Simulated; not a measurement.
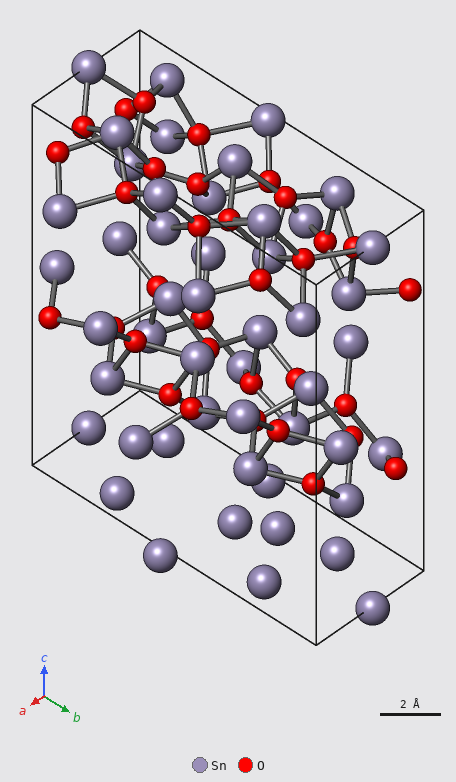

Fig. 1: The input geometry (ball-and-stick view of the cell of the calculation, seen slightly off an axis). An atom can appear more than once, as a periodic image.

Run report: Sn31O32, single-point calculation (part 1 of 2)

The run: single-point calculation of Sn31O32 (defect cell, 63 atoms in the cell). Method and program: DFT PBE, scalar-relativistic, plane waves, PAW, spin-polarised.

The structure derives from an entry of the Crystallography Open Database.

The input:
```yaml
crystal:
  lattice:
    - [-10.0, 0.0, 0.0]
    - [0.0, -11.44, 0.0]
    - [0.0, 5.72, 11.12]
  atoms:
    - { symbol: Sn, position: [0.0208239968, 0.4594013694, -0.0167159457] }
    - { symbol: Sn, position: [0.7619170366, 0.726491353, -0.0100267718] }
    - { symbol: Sn, position: [0.7670607322, 0.2107589461, -0.020669978] }
    - { symbol: Sn, position: [0.477234148, 0.5159036451, -0.0080934217] }
    - { symbol: Sn, position: [0.5057471612, 0.0117240768, 0.0068131218] }
    - { symbol: Sn, position: [0.1966170583, 0.1706883851, -0.0132557905] }
    - { symbol: Sn, position: [0.2220247073, 0.7795269542, -0.0173625049] }
    - { symbol: Sn, position: [-0.0092361584, 0.2375232262, 0.496213306] }
    - { symbol: Sn, position: [-0.0101871294, 0.7394206506, 0.5020269304] }
    - { symbol: Sn, position: [0.7544001549, -0.0054448119, 0.4951114205] }
    - { symbol: Sn, position: [0.759107827, 0.4907547869, 0.4914188644] }
    - { symbol: Sn, position: [0.4867905893, 0.7873176003, 0.4999613886] }
    - { symbol: Sn, position: [0.4840531464, 0.2916083532, 0.5004632788] }
    - { symbol: Sn, position: [0.2478892956, 0.5169731015, 0.4717373905] }
    - { symbol: Sn, position: [0.2488296531, 0.0238282298, 0.4846150437] }
    - { symbol: Sn, position: [0.7390957423, 0.1671233387, 0.2706858791] }
    - { symbol: Sn, position: [0.7436627824, 0.6721328891, 0.2732680278] }
    - { symbol: Sn, position: [0.5066143159, 0.9206602237, 0.2600783225] }
    - { symbol: Sn, position: [0.5111142188, 0.41796165, 0.2532359405] }
    - { symbol: Sn, position: [0.236441834, 0.6280356662, 0.2590918186] }
    - { symbol: Sn, position: [0.2384756562, 0.1239781331, 0.2628669171] }
    - { symbol: Sn, position: [0.0002216375, 0.3655552793, 0.2468025392] }
    - { symbol: Sn, position: [-0.0012841885, 0.8640508415, 0.256070888] }
    - { symbol: Sn, position: [0.7495859287, 0.3688497388, 0.790140296] }
    - { symbol: Sn, position: [0.7669666266, 0.8657140115, 0.7877512701] }
    - { symbol: Sn, position: [0.4828987497, 0.1532039428, 0.8051194442] }
    - { symbol: Sn, position: [0.497434668, 0.6443698104, 0.795857253] }
    - { symbol: Sn, position: [0.2566857087, 0.8333803175, 0.738384139] }
    - { symbol: Sn, position: [0.2293009387, 0.330844424, 0.7472812715] }
    - { symbol: Sn, position: [-0.0047860266, 0.5829087116, 0.759893806] }
    - { symbol: Sn, position: [0.0045849163, 0.0995323626, 0.7545865923] }
    - { symbol: O, position: [0.6845768591, 0.3663370911, 0.3136357303] }
    - { symbol: O, position: [0.6819032719, 0.8691195642, 0.3168291683] }
    - { symbol: O, position: [0.308525442, 0.1809595443, 0.4414372558] }
    - { symbol: O, position: [0.3143079301, 0.6733746165, 0.4327125576] }
    - { symbol: O, position: [0.070188181, 0.750710096, 0.3489096132] }
    - { symbol: O, position: [0.0663853899, 0.2446246882, 0.33649444] }
    - { symbol: O, position: [0.9268420144, 0.5330368853, 0.4085973461] }
    - { symbol: O, position: [0.9196769092, 0.0326590554, 0.4088169065] }
    - { symbol: O, position: [0.8934070533, 0.2928085974, 0.8808449099] }
    - { symbol: O, position: [0.881685503, 0.7585281853, 0.8682265364] }
    - { symbol: O, position: [0.6265868752, 0.0386758241, 0.8792996519] }
    - { symbol: O, position: [0.6235554257, 0.5511700758, 0.8781327518] }
    - { symbol: O, position: [0.3454234002, 0.8875360564, 0.911337429] }
    - { symbol: O, position: [0.4070601762, 0.358808394, 0.8363956788] }
    - { symbol: O, position: [0.1294666898, 0.5054719709, 0.8595153759] }
    - { symbol: O, position: [0.1567490885, 0.0108124689, 0.8170102256] }
    - { symbol: O, position: [0.8115535726, 0.2918934169, 0.4504799861] }
    - { symbol: O, position: [0.8117540354, 0.7952202199, 0.4541652689] }
    - { symbol: O, position: [0.5752878641, 0.1251084216, 0.3552409686] }
    - { symbol: O, position: [0.578172679, 0.6246045118, 0.3494325624] }
    - { symbol: O, position: [0.420572206, 0.9063163149, 0.4108620447] }
    - { symbol: O, position: [0.421253354, 0.3999086896, 0.402298416] }
    - { symbol: O, position: [0.183880491, 0.4619066168, 0.2893735344] }
    - { symbol: O, position: [0.1779511051, -0.0315593533, 0.3048927017] }
    - { symbol: O, position: [0.636425751, 0.2925869696, 0.8933332282] }
    - { symbol: O, position: [0.6220383374, 0.8116180244, 0.8978091467] }
    - { symbol: O, position: [0.4002289108, 0.1672804138, 0.96664486] }
    - { symbol: O, position: [0.3891880586, 0.660234838, 0.9462039501] }
    - { symbol: O, position: [0.1593686609, 0.713060515, 0.8023173406] }
    - { symbol: O, position: [0.150103716, 0.2648695911, 0.872992544] }
    - { symbol: O, position: [0.8754397761, 0.5403606054, 0.906865758] }
    - { symbol: O, position: [0.8853494421, 0.0466758776, 0.8669036658] }
magnetization:
  spin_polarized: true
basis:
  ecutwfc: 420
  fft_grid_basis: typed
kpoints:
  mp_grid: { grid: [1, 1, 1] }
hamiltonian:
  xc: pbe
  pseudopotentials: { kind: paw }
scf:
  occupations: { method: gaussian, width: 0.05 }
  n_extra_bands: 23
output:
  forces: true
  stress: false
  eigenvalues: true
  bader: false
  write_density: false
  volumetric_format: npy
  populations: true
  band_densities:
    - { e_range: [-0.84, -0.23] }
    - { e_range: [0.23, 0.84] }
    - { e_range: [0.21, 0.27] }
    - { e_range: [1.68, 1.74] }
    - { e_range: [1.9, 1.96] }
  dos:
    e_range: [-30, 8]
    de: 0.02
    method: { smearing: { sigma: 0.03, scheme: gaussian } }
    projected: { site_lists: { O: [O], Sn: [Sn] } }
checkpoint:
  read: start.run
  write: ck
  compress: false
  write_wavefunctions: false
  write_every: 100000
```

Run as:
```bash
dft run input.yaml --threads 8 --pin off --max-ram 16384MiB --backend cpu --events-out ev --progress --plain --runs-dir out
```

The program's output:
```
Warning: checkpoint.read: spin seed differs: saved 294d0631542f…, current 4c33a39904eb…; the loaded state replaces the seed-built initial guess (but the starting_ns of a DFT+U solve that opens without the state's occupation matrices), so the run may converge into the producing seed's basin, or, where the symmetry group that follows from this deck's starting moments and starting_ns does not hold the saved magnetisation, lose that magnetisation at its first build. Where atoms have moved since the state was saved, this difference can also decide whether moments are moved with them. A self-consistent run of this deck without the state starts from its starting moments and, under a DFT+U term, its starting_ns
scf.n_extra_bands = 23 over 313 filled bands (N_el = 626.0): the run solves 336 bands
Engine: dft, aarch64-unknown-linux-gnu
Pseudopotentials: kind: paw
Pseudopotential: Sn, paw, valence charge 14, recommended cutoff 420 eV (normal), Sn.paw
Pseudopotential: O, paw, valence charge 6, recommended cutoff 420 eV (normal), O.paw
Functional definition: PBE
  parameter kappa = 0.804
  parameter beta = 0.06672455060314922
  exchange = pbe_x(kappa = kappa, mu = beta*pi^2/3)
  correlation = pbe_c(beta = beta)
Crystal: 63 atoms, lattice volume = 1272.128 Å³
Basis set: ecut = 420 eV, 24819 PW (Γ), exchange–correlation on 144×160×180 points (8 copies of the dense FFT grid, shifted against one another)
Bands: 336, of which v1, the nominal top of the filled ones, is band 313 counted from 1 (312 counted from 0)
Symmetry: 1 space group operations
Space group: P1 (ITA 1), of the structure as read, at distance tolerance 1.1e-4 Å
k-points: 1
Non-local potential: Sn, projectors of the file, l = 0: 2, l = 1: 2, l = 2: 2, l = 3: 2
Non-local potential: O, projectors of the file, l = 0: 2, l = 1: 2, l = 2: 1
PAW form: soft (Blöchl's): semilocal exchange-correlation on the pseudo side does not see the compensation charge
PAW one-centre angular grid: Sn, 590 points (default); XC on 64 Gauss nodes
PAW one-centre angular grid: O, 110 points (default); XC on 64 Gauss nodes
Initial density: read from a saved state, or passed on in memory by an earlier SCF of this step, an earlier step, the calling program or the single point that the run made first
Stability of the state it starts from, as read at its close in the collinear treatment: not read negative (Ritz values of 1 − χ₀K, real part plus size of imaginary part, from 0.71 to 0.73, by its mixing steps under no symmetry); its run was given moments
Initial wavefunctions: pseudopotential atomic-orbital guess
Functional: x = pbe(κ = 0.804, μ = 0.2195149727645171), c = pbe(β = 0.06672455060314922)
iter 1 solved again at ethr=3.84e-8 eV; its pass at ethr=3.10e-3 eV (dr2=2.41e-4 eV) is discarded
SCF iter   1: F=—  HF=-204904.964655 eV  |F-HF|=—  |Δ(HF+E_count)|=         —  Δρ=4.85e-7 (↑4.51e-7 ↓4.85e-7)  dr2=1.13e-8  dr2_m=5.24e-10  M=0.000 μB ∫|m|=0.000 μB  β_m=0.30  ethr=3.84e-8  ⟨swp⟩=4.0  Hψ=5006  notcnv=0
eigensolver tolerance schedule: the retry pair's looser diagonalisation over-reported the residual by 21288.63 of it (diagonalisation noise at 0.36 of the residual, at the tolerance the schedule requests for it); recorded, not acted on — ethr = c·dr2/N_el stays at c = 1.0e-1
preconditioner: auto → Resta (q_TF=auto, 2.424 Å⁻¹)  ε∞=3.6  [insulator: Δε(μ)=0.473 eV  Ē_g=16.215 eV  σ=0.050 eV  W_gap=1.00  n_scr=306 (ndim 8)  ℏωp=26.0 eV  f_vac=0.071  D(μ)=0.00/eV (n_scr^D=0)  ε∞_Penn≈3.6]
spin=Collinear: Resta preconditioning applied to the charge; magnetization (m = ρ↑ − ρ↓) channel mixes plain (no charge-response kernel on spin).
SCF iter   2: F=—  HF=-204904.964868 eV  |F-HF|=—  |Δ(HF+E_count)|=   2.13e-4  Δρ=3.62e-7 (↑3.62e-7 ↓3.16e-7)  dr2=5.06e-9  dr2_m=3.39e-10  M=0.000 μB ∫|m|=0.000 μB  β_m=0.36  ethr=1.81e-12  ⟨swp⟩=9.0  Hψ=2984  notcnv=0
SCF iter   3: F=-204904.964868 eV  HF=-204904.964868 eV  |F-HF|=7.10e-9  |Δ(HF+E_count)|=   3.55e-9  Δρ=2.27e-7 (↑2.27e-7 ↓2.09e-7)  dr2=2.80e-9  dr2_m=2.02e-10  M=0.000 μB ∫|m|=0.000 μB  ethr=1.00e-12  ⟨swp⟩=1.0  Hψ=1534  notcnv=0
SCF 1 converged in 3 iterations: F = -204904.964868 eV  dr2 = 2.80e-9
  greatest PAW one-centre occupation: 0.994 electrons in one spin orbital (limit 2), on the Sn atom at site 2 (counted from 0), in its partial waves of l = 2
NSCF: frozen V_eff on 1 k-points
SCF converged after 3 iterations
Magnetization: 0.0000 μB (313.0000 up, 313.0000 down)
Absolute magnetization: 0.0000 μB (∫|ρ↑−ρ↓|, with the PAW one-centre terms)
Spin contamination: 0.0000 ħ² per cell (⟨S²⟩ above its minimum at these occupations)
Per-site moments (μB) at R_I (Å): [(7.44121868281929e-8, 0.8846930244512196), (-2.6115561234340115e-8, 0.8649748471945788), (-3.3604478200107346e-8, 0.8735858425822906), (4.7192861488465395e-8, 0.8560419386231354), (9.814921328731611e-9, 0.8713874322937092), (-1.7699296873530286e-9, 0.8455250034962827), (6.8949977865338975e-9, 0.8549336921023972), (5.48123145316085e-8, 0.8504896029427955), (-4.125540216987711e-9, 0.8539557008575098), (1.1120037673899421e-8, 0.8766432751862804), (-1.633870612709122e-8, 0.8826318931592703), (-2.611335108163198e-8, 0.8631523963883918), (3.5731668873562984e-8, 0.8626440680871796), (1.294709275347981e-8, 0.8739896512850824), (3.867859124646077e-8, 0.8724271137462083), (1.9639001280436576e-9, 0.8747784558729615), (4.42883225932874e-9, 0.8667622907817712), (-3.5249910282478855e-9, 0.8560448575490717), (6.224696641067557e-9, 0.858977839042474), (3.8310731539536616e-8, 0.8801857098599725), (5.732730085595683e-9, 0.8800481761425057), (2.066030459528182e-8, 0.8588139154310994), (9.991739388930941e-10, 0.8597846989176957), (4.166550194693056e-8, 0.8977738894615922), (-1.0855110611088975e-7, 0.9030177698182262), (2.3733624072525233e-9, 0.8742307038916491), (1.910023846336319e-8, 0.8679354620810924), (-1.1613442818062615e-8, 0.8513737109918983), (6.540700222656407e-8, 0.8431418335020151), (1.8365811650606807e-8, 0.8721641971224581), (4.6411659239499306e-8, 0.8786311382750694), (6.15469685789652e-8, 0.858977839042474), (8.512327301639079e-8, 0.8560448575490717), (-4.7939299700032056e-8, 0.8626440680871796), (4.198935287390732e-8, 0.8631523963883918), (-1.2983736568253385e-8, 0.8801857098599725), (2.6298665603735944e-7, 0.8800481761425057), (3.5478020530329064e-8, 0.8826318931592703), (1.6846934820459317e-7, 0.8766432751862804), (4.7215333455304446e-7, 0.8907674473462442), (-3.1316627278060137e-6, 0.8649748471945788), (-1.3873732202425977e-7, 0.8796640584741966), (2.449762920426816e-7, 0.9027542732970386), (5.236729335104152e-8, 0.8713874322937092), (4.736561835464352e-7, 0.8431418335020151), (2.9673553173571607e-7, 0.8645182238277936), (-1.6427111886602572e-6, 0.8513737109918983), (8.955812492140934e-8, 0.8504896029427955), (1.1351873473547466e-7, 0.8539557008575098), (1.1364288059295214e-7, 0.8747784558729615), (-3.086647451033261e-8, 0.8667622907817712), (5.640781937392737e-8, 0.8724271137462083), (2.01912356514712e-7, 0.8739896512850824), (5.3166630142575805e-8, 0.8588139154310994), (2.1925772322185883e-7, 0.8597846989176957), (1.3773638873891744e-7, 0.8757543591995042), (-1.5265420018680679e-7, 0.8854066489218304), (1.5277243263861506e-7, 0.8455250034962827), (9.94737931952453e-8, 0.8549336921023972), (-1.6860989636084998e-6, 0.8721641971224581), (5.312190824283638e-7, 0.8993557322603563), (1.8602389567309517e-7, 0.893737988523549), (-2.82677738827294e-6, 0.8735858425822906)]
Free energy (F): -204904.964868 eV
Harris-Foulkes:  -204904.964868 eV  (|F-HF|=7.10e-9)
Internal energy: -204904.964868 eV  (E = F + TS)
E sigma→0 (E₀):  -204904.964868 eV
Fermi energy:    7.207270 eV
--- Per-component energies (eV) ---
  E_band       = -4061.473260
  E_kinetic    = 11364.539227
  E_local      = -50311.730975  (includes V_loc(G=0)·N_el)
  E_nonlocal   = 545.546293
  E_hartree    = 26232.756120
  E_xc         = -14208.585566
  E_vxc        = -5970.805239  (∫ρ·V_xc dr)
  E_paw        = -133285.814945  (= ΣΔE_a)
  E_vpaw       = -12154.612672  (= ΣTr[D̂ρ^β])
  E_aug_tail   = 0.077105  (compensation charges beyond the density's cutoff)
  E_ewald      = -45241.752126
  E_smearing   = -0.000000  (= −TS)
  E_closure    = 0.000000  (closes the sum)
  Σ components = -204904.964868   (vs F -204904.964868, Δ=0.00e0)
```

Timing: the run behind this (63 atoms in its input, 3 SCF iterations) took 32 s (wall time) on 8 threads of Arm Neoverse V1, with a peak memory of 3.9 GiB. The host was shared, and the program was a development build.
